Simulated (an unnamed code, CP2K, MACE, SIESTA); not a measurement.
# SIESTA on liquid Al2O3 at 2363 K (220 atoms): settings against a plane-wave reference

Wanted: SIESTA inputs and outputs for liquid Al2O3 at 2363 K (220 atoms), checked against a plane-wave reference.

Method: the method is named at each step, in SIESTA 5.4.2.

### 1. The starting structure

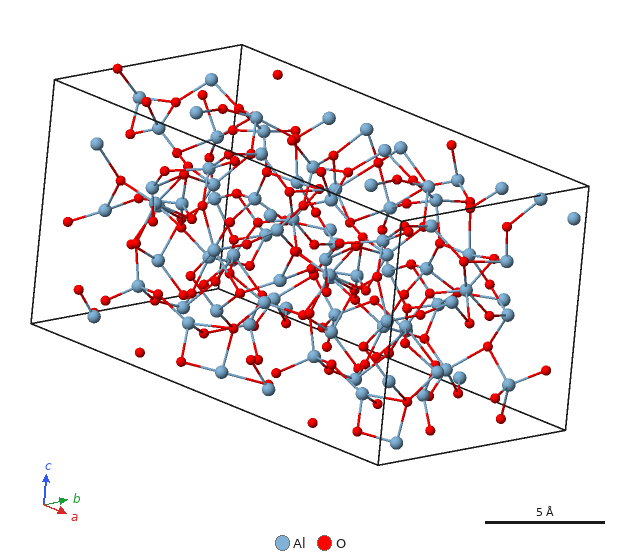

The cell as given, slightly off an axis (aluminium light blue, oxygen red). Bonds to atoms that aren't drawn are left out. Some periodic images of atoms are drawn too.

The cell holds 220 atoms: 88 Al and 132 O. Cell: a = 21.658 Å, b = 10.829 Å, c = 10.829 Å, α = 90.0°, β = 90.0°, γ = 90.0°. 110 atoms (44 Al, 66 O) placed at random at 2.93 g/cm³, melted at 4500 K for 20 ps at fixed volume with the Morse and Coulomb pair potential with partial charges (Pedone, Malavasi, Menziani, Cormack and Segre, J. Phys. Chem. B 110, 11780 (2006)). Snapshot at the end of a hold of 20 ps at 2363 K and fixed volume. The cell was repeated 2 x 1 x 1. Then every atom was moved at random, 0.03 Å r.m.s. a Cartesian component.

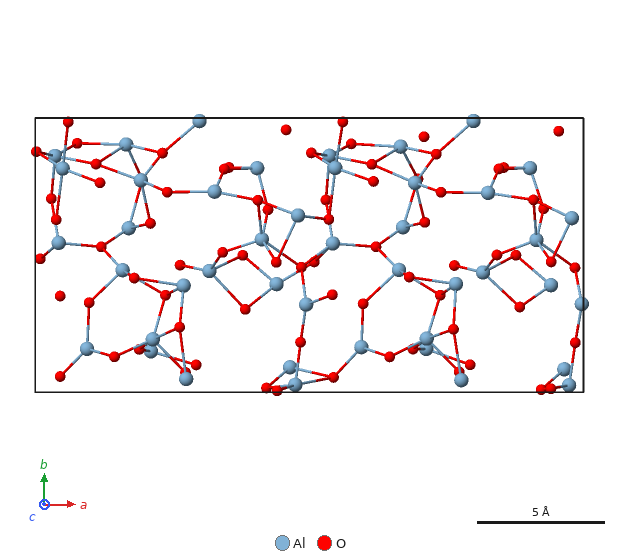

A slice 6 Å thick through the middle of the cell. Bonds to atoms that aren't drawn are left out.

The yardstick, on the same geometry:

- method: Kohn-Sham DFT, PBE, PAW, plane waves (unnamed code); cutoff 420 eV, Γ point, fermi-dirac smearing of 0.05 eV; PAW set soft_2
- r.m.s. force component: 2.436 eV/Å
- longest force: 12.91 eV/Å
- gap (highest filled to lowest empty level): 0.6766 eV
- SCF cycles: 11
- time: 78 s on 4 threads of Arm Neoverse V1, shared host
- CPU time: 5.1 min

### 2. PBE, DZP, shift 0.01 Ry, mesh 350 Ry

Method: Kohn-Sham DFT, PBE, PseudoDojo 0.4.1 norm-conserving pseudopotentials (converted to PSML), numerical atomic orbitals (DZP), diagonalisation.

The .psml files are PseudoDojo norm-conserving potentials that we converted to this format, checked against plane waves on the same files for H, C, O, Si, Ge and Ca alone.

input.fdf

```
SystemLabel cell
NumberOfAtoms 220
NumberOfSpecies 2
%block ChemicalSpeciesLabel
  1 13 Al
  2 8 O
%endblock ChemicalSpeciesLabel
LatticeConstant 1.0 Ang
%block LatticeVectors
  21.65820 0.00000 0.00000
  0.00000 10.82910 0.00000
  0.00000 0.00000 10.82910
%endblock LatticeVectors
PAO.BasisSize DZP
PAO.EnergyShift 0.01 Ry
XC.Functional GGA
XC.Authors PBE
MeshCutoff 350 Ry
%block kgrid_Monkhorst_Pack
  1 0 0 0.0
  0 1 0 0.0
  0 0 1 0.0
%endblock kgrid_Monkhorst_Pack
SolutionMethod diagon
OccupationFunction FD
ElectronicTemperature 580 K
SCF.Mixer.Method Pulay
SCF.Mixer.Weight 0.15
SCF.Mixer.History 8
SCF.Mix Hamiltonian
MaxSCFIterations 150
SCF.DM.Tolerance 1e-04
SCF.H.Tolerance 1.0e-3 eV
WriteForces T
Write.HirshfeldPop T
Write.VoronoiPop T
Write.DM F
Write.H F
XML.Write F
AtomicCoordinatesFormat Fractional
%block AtomicCoordinatesAndAtomicSpecies
  0.21134 0.14918 0.25501 1
  0.29133 0.73604 0.16496 1
  0.27549 0.04823 0.70958 1
  0.47953 0.64460 0.73705 1
  0.27089 0.38877 0.67072 1
  0.44032 0.39427 0.28577 1
  0.29983 0.98884 0.41586 1
  0.12984 0.59872 0.98915 1
  0.35177 0.16635 0.18240 1
  0.19282 0.77303 0.51267 1
  0.47448 0.02726 0.57220 1
  0.19799 0.77635 0.79159 1
  0.21462 0.19309 0.58999 1
  0.13185 0.00610 0.81201 1
  0.16608 0.90359 0.32991 1
  0.31780 0.44195 0.40187 1
  0.20423 0.41875 0.12441 1
  0.26809 0.59106 0.91428 1
  0.41345 0.55785 0.58763 1
  0.07373 0.19455 0.04377 1
  0.15956 0.44503 0.51961 1
  0.39610 0.10953 0.84963 1
  0.49513 0.75188 0.97556 1
  0.49421 0.31983 0.62493 1
  0.44465 0.18970 0.03204 1
  0.32731 0.73147 0.66484 1
  0.37829 0.42117 0.85410 1
  0.40499 0.81708 0.44466 1
  0.01423 0.44274 0.87107 1
  0.32906 0.86733 0.90821 1
  0.01861 0.62169 0.18018 1
  0.04569 0.97125 0.14817 1
  0.27240 0.25431 0.98609 1
  0.49274 0.95126 0.87046 1
  0.46497 0.09107 0.30919 1
  0.35009 0.50160 0.12859 1
  0.04303 0.54470 0.42949 1
  0.21658 0.95362 0.05190 1
  0.41618 0.83255 0.15805 1
  0.05022 0.81576 0.67642 1
  0.11474 0.36750 0.81481 1
  0.09471 0.15817 0.49670 1
  0.17075 0.59819 0.28648 1
  0.03628 0.86160 0.40989 1
  0.21033 0.61578 0.44943 2
  0.18089 0.41627 0.68932 2
  0.42472 0.66529 0.47486 2
  0.45316 0.69890 0.14641 2
  0.02950 0.70585 0.34617 2
  0.24698 0.44562 0.95951 2
  0.32532 0.00922 0.81291 2
  0.12882 0.25894 0.94635 2
  0.34493 0.81390 0.53891 2
  0.40626 0.69998 0.68734 2
  0.30254 0.61990 0.07685 2
  0.23225 0.87208 0.43193 2
[... 160 atom lines left out ...]
  0.84213 0.50053 0.54051 2
  0.80695 0.74439 0.83425 2
  0.77328 0.07436 0.56767 2
  0.69059 0.00481 0.19738 2
%endblock AtomicCoordinatesAndAtomicSpecies
```

Started as:

```console
$ OMP_NUM_THREADS=1 mpirun -np 4 siesta < input.fdf > output.txt
```

Log:

```text
Version         : 5.4.2
reinit: System Name:
reinit: System Label: cell
initatom: Reading input for the pseudopotentials and atomic orbitals ----------
Species number:   1 Atomic number:   13 Label: Al
Species number:   2 Atomic number:    8 Label: O
Ground state valence configuration (from tables):   3s02  3p01  3d00  4f00
Ground state valence configuration (from tables):   2s02  2p04  3d00  4f00
---- Processing specs for species: Al
GGA--PBE XC_GGA_X_PBE--XC_GGA_C_PBE pb
---- Processing specs for species: O
GGA--PBE XC_GGA_X_PBE--XC_GGA_C_PBE pb
Al pseudopotential only contains V_ls up to l=2 -- lmxkb reset.
O pseudopotential only contains V_ls up to l=2 -- lmxkb reset.
Using PAO.SplitTailNorm
%block ChemicalSpeciesLabel
    1   13 Al                      # Species index, atomic number, species label
    2    8 O                       # Species index, atomic number, species label
%endblock ChemicalSpeciesLabel
%block PAO.Basis                 # Define Basis set
Al                    2                    # Species label, number of l-shells
 n=3   0   2                         # n, l, Nzeta
   6.130      4.449
   1.000      1.000
 n=3   1   2 P   1                   # n, l, Nzeta, Polarization, NzetaPol
   7.969      5.883
   1.000      1.000
O                     2                    # Species label, number of l-shells
 n=2   0   2                         # n, l, Nzeta
   3.532      2.299
   1.000      1.000
 n=2   1   2 P   1                   # n, l, Nzeta, Polarization, NzetaPol
   4.300      2.782
   1.000      1.000
%endblock PAO.Basis
coor:   Atomic-coordinates input format  =     Fractional
siesta: System type = bulk
initatomlists: Number of atoms, orbitals, and projectors:    220  2860  3300
siesta: ******************** Simulation parameters ****************************
Total number of electrons:  1056.000000
Total ionic charge:  1056.000000
 Kpoints in:            1 . Kpoints trimmed:            1
siesta: k-grid: Number of k-points = 1
siesta: k-points from Monkhorst-Pack grid
siesta: k-cutoff (effective) =     5.415 Ang
siesta: k-point supercell and displacements
siesta: k-grid:     1     0     0      0.000
siesta: k-grid:     0     1     0      0.000
siesta: k-grid:     0     0     1      0.000
                     ====================================
                        Single-point calculation
                     ====================================
outcell: Unit cell vectors (Ang):
       21.658200    0.000000    0.000000
        0.000000   10.829100    0.000000
        0.000000    0.000000   10.829100
outcell: Cell vector modules (Ang)   :   21.658200   10.829100   10.829100
outcell: Cell angles (23,13,12) (deg):     90.0000     90.0000     90.0000
outcell: Cell volume (Ang**3)        :   2539.8443
Gamma-point calculation with multiply-connected orbital pairs
Gamma-point calculation with multiply-connected orbital pairs
Folding of H and S implicitly performed
Folding of H and S implicitly performed
new_DM -- step:     1
Initializing Density Matrix...
Attempting to read DM from file... Failed...
DM filled with atomic data:
InitMesh: MESH = 250 x 128 x 128 = 4096000
InitMesh: Mesh cutoff (required, used) =   350.000   368.245 Ry
stepf: Fermi-Dirac step function
        iscf     Eharris(eV)        E_KS(eV)     FreeEng(eV)     dDmax    Ef(eV) dHmax(eV)
   scf:    1   -64561.894639   -64939.890299   -64939.890299  1.834517 -6.920150 14.456790
   scf:    2   -65146.043918   -65051.864895   -65051.864895  0.069976 -6.172803  8.572709
   scf:    3   -65132.123226   -65115.977405   -65115.987085  0.105173 -4.983516  2.328153
   scf:    4   -65117.140270   -65116.633386   -65116.636005  0.011959 -5.063551  1.064946
   scf:    5   -65117.431568   -65117.178327   -65117.179264  0.021598 -5.139535  0.389528
   scf:    6   -65117.295861   -65117.241084   -65117.242492  0.009350 -5.125357  0.234670
[...]
scf:   11   -65117.327805   -65117.327716   -65117.331090  0.000515 -5.110035  0.002242
   scf:   12   -65117.327742   -65117.327729   -65117.331098  0.000180 -5.109973  0.001545
   scf:   13   -65117.327726   -65117.327728   -65117.331100  0.000082 -5.109821  0.000428
SCF Convergence by DM+H criterion
max |DM_out - DM_in|         :     0.0000822264
max |H_out - H_in|      (eV) :     0.0004278201
SCF cycle converged after 13 iterations
Using DM_out to compute the final energy and forces
siesta: E_KS(eV) =           -65117.3277
siesta: E_KS - E_eggbox =    -65117.3277
siesta: Atomic forces (eV/Ang):
     1    1.753366    1.582309    4.413853
     2   -2.731690    6.361705    4.252306
     3   -3.448262   -0.890056    5.418888
     4   -1.982251    0.812970    2.015108
     5   -1.323678    2.858021    0.590403
     6   -1.967547   -1.525360    2.070792
[...]
218   -1.907987   -4.300685   -2.262348
   219    1.393911   -0.408262   -8.001039
   220   -1.032287    0.849622    3.307899
----------------------------------------
   Tot   -0.029224    0.003253    0.018331
----------------------------------------
   Max   10.255843
   Res    2.626131    sqrt( Sum f_i^2 / 3N )
----------------------------------------
   Max   10.255843    constrained
Stress tensor Voigt[x,y,z,yz,xz,xy] (kbar):      -49.87      -91.63      -36.40      -23.92      -20.98       31.33
(Free)E + p*V (eV/cell)   -65023.3270
Target enthalpy (eV/cell)   -65117.3311
siesta: Program's energy decomposition (eV):
siesta: Ebs     =    -14348.472369
siesta: Eions   =     99242.594419
siesta: Ena     =     17913.964652
siesta: Ekin    =     42810.502178
siesta: Enl     =     -8716.538261
siesta: DEna    =      -110.993843
siesta: DUscf   =        90.152325
siesta: Ex      =    -16591.064542
siesta: Ec      =     -1270.755817
siesta: Exc     =    -17861.820360
siesta: Eharris =    -65117.327726
siesta: Etot    =    -65117.327728
siesta: FreeEng =    -65117.331100
siesta: Final energy (eV):
siesta:  Band Struct. =  -14348.472369
siesta:       Kinetic =   42810.502178
siesta:       Hartree =   21890.219122
siesta:         Exch. =  -16591.064542
siesta:         Corr. =   -1270.755817
siesta:   Exch.-corr. =  -17861.820360
siesta:  Ion-electron =  -81231.531717
siesta:       Ion-ion =  -30724.696953
siesta:         Total =  -65117.327728
siesta:         Fermi =      -5.109821
siesta: Stress tensor (static) (eV/Ang**3):
siesta:    -0.031127    0.019557   -0.013092
siesta:     0.019557   -0.057188   -0.014928
siesta:    -0.013092   -0.014928   -0.022720
siesta: Cell volume =       2539.844267 Ang**3
siesta: Pressure (static):
siesta:                Solid            Molecule  Units
siesta:           0.00040311          0.00008543  Ry/Bohr**3
siesta:           0.03701175          0.00784404  eV/Ang**3
siesta:          59.29936306         12.56753071  kBar
    Orbital volume contribution        =         128.825103 eV
    (Free)E + p_basis*V_orbitals       =      -64988.505997 eV
    (Free)Eharris+ p_basis*V_orbitals  =      -64988.505995 eV
Hirshfeld Atomic Populations:
Atom #   charge [q] valence [e]  Species
     1     0.330048    2.669952  Al
     2     0.520510    2.479490  Al
     3     0.436478    2.563522  Al
     4     0.286080    2.713920  Al
     5     0.438622    2.561378  Al
     6     0.400990    2.599010  Al
[...]
45    -0.311472    6.311472  O
    46    -0.269363    6.269363  O
    47    -0.341398    6.341398  O
    48    -0.242584    6.242584  O
    49    -0.268584    6.268584  O
    50    -0.262545    6.262545  O
[...]
--------------------
 Total    -0.000003
Voronoi Atomic Populations:
Atom #   charge [q] valence [e]  Species
[...]
152     0.500370    2.499630  Al
   153     0.461957    2.538043  Al
   154     0.409595    2.590405  Al
[...]
218    -0.283514    6.283514  O
   219    -0.271115    6.271115  O
   220    -0.305980    6.305980  O
--------------------
 Total    -0.000002
```

Banners, paths, timers and routine set-up lines are dropped from the logs unmarked, and long logs keep their key lines alone; longer cuts are marked.

Against the reference:

```yaml
r_m_s_force_component: 2.626 eV/Å
r_m_s_difference_of_force_components: 254.5 meV/Å
longest_difference_of_force_vectors: 1095 meV/Å
force_difference_over_r_m_s_force: 10.45 %
slope_of_forces_against_the_reference_s: 1.076
correlation_of_force_components: 0.9978
spacing_of_highest_filled_and_lowest_empty_level: 0.6036 eV
gap_difference: -0.073 eV
```

Length of the force difference by element (eV/Å):

```
element  atoms  mean  most
     Al     88  0.42   1.1
      O    132  0.38  0.96
```

Levels nearest the highest filled one (eV from it): -1.17, -1.01, -0.94, -0.84, -0.79, -0.66, -0.57, -0.53, -0.47, -0.30, -0.27, 0.00, 0.60, 1.11, 1.48, 1.86, 2.05, 2.09, 2.22, 2.42, 2.46, 2.52, 2.62, 2.70.

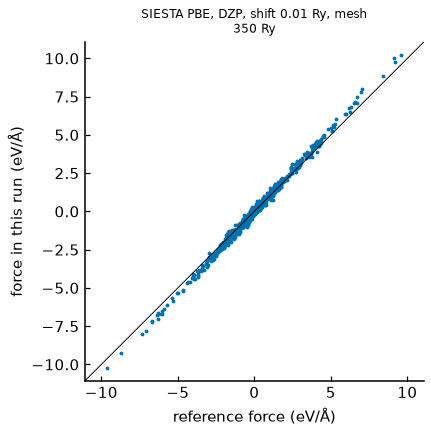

Force components against those of the reference; the line marks equality.

Local excerpt of 9 atoms (numbers count through the whole input) about Al117, whose charge lies farthest from its element's mean; x, y, z are measured from there.

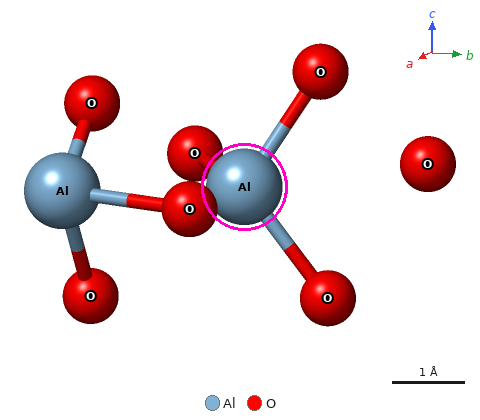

The atoms of the table, within 3.0 Å (arrows a, b, c point along x, y, z); some may hide others; the central atom is ringed.

```
 atom      x      y      z  distance (Å)  bonds  Hirshfeld charge (e)     Fx     Fy  Fz (eV/Å)
Al117   0.00   0.00   0.00          0.00      3                  0.53  -1.71  -0.85       0.58
 O219  -0.57   0.92   1.60          1.93      3                 -0.24   1.39  -0.41      -8.00
 O210  -0.13   1.20  -1.53          1.95      3                 -0.22   1.39  -1.24       1.94
 O166  -1.47  -1.31   0.09          1.97      3                 -0.25   2.81   3.57       0.13
 O163   1.00  -1.89   1.24          2.47      2                 -0.28  -5.13   4.11       1.54
 O198   1.19  -1.84  -1.47          2.64      3                 -0.23  -0.72  -0.10      -1.43
 O199   2.67   0.22   0.22          2.69      3                 -0.23  -1.76  -0.89      -0.26
Al138   2.23  -1.86   0.24          2.92      4                  0.36   3.10  -1.57      -3.11
 O196  -2.39   1.82   0.00          3.01      3                 -0.28  -2.09  -0.73      -0.18
```

Forces lie 10 % from the reference's.

### 3. PBE, SZ, shift 0.02 Ry, mesh 350 Ry

Method: Kohn-Sham DFT, PBE, PseudoDojo 0.4.1 norm-conserving pseudopotentials (converted to PSML), numerical atomic orbitals (SZ), diagonalisation.

Edit input.fdf of step 2 so:

```diff
@@ -13,4 +13,4 @@
 %endblock LatticeVectors
-PAO.BasisSize DZP
-PAO.EnergyShift 0.01 Ry
+PAO.BasisSize SZ
+PAO.EnergyShift 0.02 Ry
 XC.Functional GGA
@@ -27,3 +27,3 @@
 SCF.Mixer.Method Pulay
-SCF.Mixer.Weight 0.15
+SCF.Mixer.Weight 0.2
 SCF.Mixer.History 8
```

Log:

```text
Version         : 5.4.2
reinit: System Name:
reinit: System Label: cell
initatom: Reading input for the pseudopotentials and atomic orbitals ----------
Species number:   1 Atomic number:   13 Label: Al
Species number:   2 Atomic number:    8 Label: O
Ground state valence configuration (from tables):   3s02  3p01  3d00  4f00
Ground state valence configuration (from tables):   2s02  2p04  3d00  4f00
---- Processing specs for species: Al
GGA--PBE XC_GGA_X_PBE--XC_GGA_C_PBE pb
---- Processing specs for species: O
GGA--PBE XC_GGA_X_PBE--XC_GGA_C_PBE pb
Using PAO.SplitTailNorm
%block ChemicalSpeciesLabel
    1   13 Al                      # Species index, atomic number, species label
    2    8 O                       # Species index, atomic number, species label
[... lines left out ...]
Total number of electrons:  1056.000000
[... lines left out ...]
stepf: Fermi-Dirac step function
        iscf     Eharris(eV)        E_KS(eV)     FreeEng(eV)     dDmax    Ef(eV) dHmax(eV)
[... lines left out ...]
SCF Convergence by DM+H criterion
[... lines left out ...]
SCF cycle converged after 21 iterations
[... lines left out ...]
   Max   11.875896
[... lines left out ...]
   Max   11.875896    constrained
Stress tensor Voigt[x,y,z,yz,xz,xy] (kbar):      -71.56     -118.49      -59.80      -14.10      -29.06       41.88
[... lines left out ...]
siesta: DEna    =      -303.370715
siesta: DUscf   =       104.579447
siesta: Ex      =    -16832.103209
siesta: Ec      =     -1268.893075
siesta: Exc     =    -18100.996284
siesta: Eharris =    -64843.811495
siesta: Etot    =    -64843.811504
siesta: FreeEng =    -64843.853620
siesta: Final energy (eV):
siesta:  Band Struct. =  -12426.137119
siesta:       Kinetic =   44497.347611
siesta:       Hartree =   22777.452728
siesta:         Exch. =  -16832.103209
siesta:         Corr. =   -1268.893075
siesta:   Exch.-corr. =  -18100.996284
siesta:  Ion-electron =  -82472.496935
siesta:       Ion-ion =  -31545.118623
siesta:         Total =  -64843.811504
siesta:         Fermi =      -3.257766
siesta: Stress tensor (static) (eV/Ang**3):
siesta:    -0.044662    0.026140   -0.018135
siesta:     0.026140   -0.073956   -0.008803
siesta:    -0.018135   -0.008803   -0.037326
siesta: Cell volume =       2539.844267 Ang**3
siesta: Pressure (static):
siesta:                Solid            Molecule  Units
siesta:           0.00056615          0.00023720  Ry/Bohr**3
siesta:           0.05198132          0.02177882  eV/Ang**3
siesta:          83.28325938         34.89350871  kBar
    Orbital volume contribution        =          46.323644 eV
    (Free)E + p_basis*V_orbitals       =      -64797.529976 eV
    (Free)Eharris+ p_basis*V_orbitals  =      -64797.529967 eV
Hirshfeld Atomic Populations:
Atom #   charge [q] valence [e]  Species
     1     0.365431    2.634569  Al
     2     0.502693    2.497307  Al
     3     0.450360    2.549640  Al
[...]
45    -0.310800    6.310800  O
    46    -0.279066    6.279066  O
    47    -0.346622    6.346622  O
[...]
--------------------
 Total     0.000059
Voronoi Atomic Populations:
Atom #   charge [q] valence [e]  Species
[...]
153     0.451321    2.548679  Al
   154     0.421392    2.578608  Al
[...]
219    -0.281067    6.281067  O
   220    -0.299986    6.299986  O
--------------------
 Total     0.000060
```

Compared with the plane-wave run:

* r.m.s. force component: 3.089 eV/Å
* r.m.s. difference of force components: 825.7 meV/Å
* longest difference of force vectors: 4043 meV/Å
* force difference over r.m.s. force: 33.89 %
* slope of forces against the reference's: 1.246
* correlation of force components: 0.983

This is a coarse setting, run to see what it loses.

Against the first run (10 %), the force difference from the reference is 34 % (21 SCF steps against 13).

### 4. Side by side

Differences are against the plane-wave reference, forces as r.m.s. over components; share is that over the reference's r.m.s. force, slope the least-squares factor from reference forces to these. Total energies of different programs have different zeros and aren't compared.

```
                                                run  Δ force, r.m.s. (meV/Å)  share (%)  slope  Δ gap (eV)  cores  CPU time  memory (GiB)
                                          reference                        -          -      -           -      4   5.1 min           4.3
        SIESTA PBE, DZP, shift 0.01 Ry, mesh 350 Ry                      255       10.4  1.076      -0.073      4         -             -
SIESTA PBE, SZ, shift 0.02 Ry, mesh 350 Ry (coarse)                      826       33.9  1.246           -      4         -             -
```

Rows marked coarse were listed beforehand as settings not expected to be converged; some can still land near the reference.

CPU time is summed over cores on a shared host, where runs went side by side, so it is rough.

### 5. Summary of results

```
nearest in forces : SIESTA PBE, DZP, shift 0.01 Ry, mesh 350 Ry, 10 %
```

**Reading.** The PBE run in local orbitals, coarse settings apart, differs by 10 % (SIESTA PBE, DZP, shift 0.01 Ry, mesh 350 Ry); basis, grid and potentials can all enter. Runs with settings chosen to be coarse differ by 34 % (SIESTA PBE, SZ, shift 0.02 Ry, mesh 350 Ry), their programs' other errors included. SIESTA PBE, SZ, shift 0.02 Ry, mesh 350 Ry stiffens the forces by a factor of 1.25 while following their directions (correlation 0.983); the slopes of the 2 SIESTA runs lie between 1.08 and 1.25. At the same functional, the gap of SIESTA PBE, DZP, shift 0.01 Ry, mesh 350 Ry lies 0.07 eV below the reference's 0.677 eV. The frame stands for 2363 K, but pressures are static and levels are smeared at 580 K. The network of bonds at the start is that of the classical potential that made the cell, and needn't be the one that DFT or experiment would give. The electronic-structure runs sample only Γ, in a cell whose shortest periodic width is 11 Å.

[Also dropped from logs without a mark: logging warnings of Python, and SIESTA's first energy breakdown and zero terms.]

[Logs are printed without paths, hosts, clocks, repeated set-up lines and the standing remarks that a program may print on its own settings, such as how far it seeks lower states.]

[Hosts, paths, dates, database ids (printed as entryN), source tags and the programs' standing remarks are cut or masked in the printed files.]
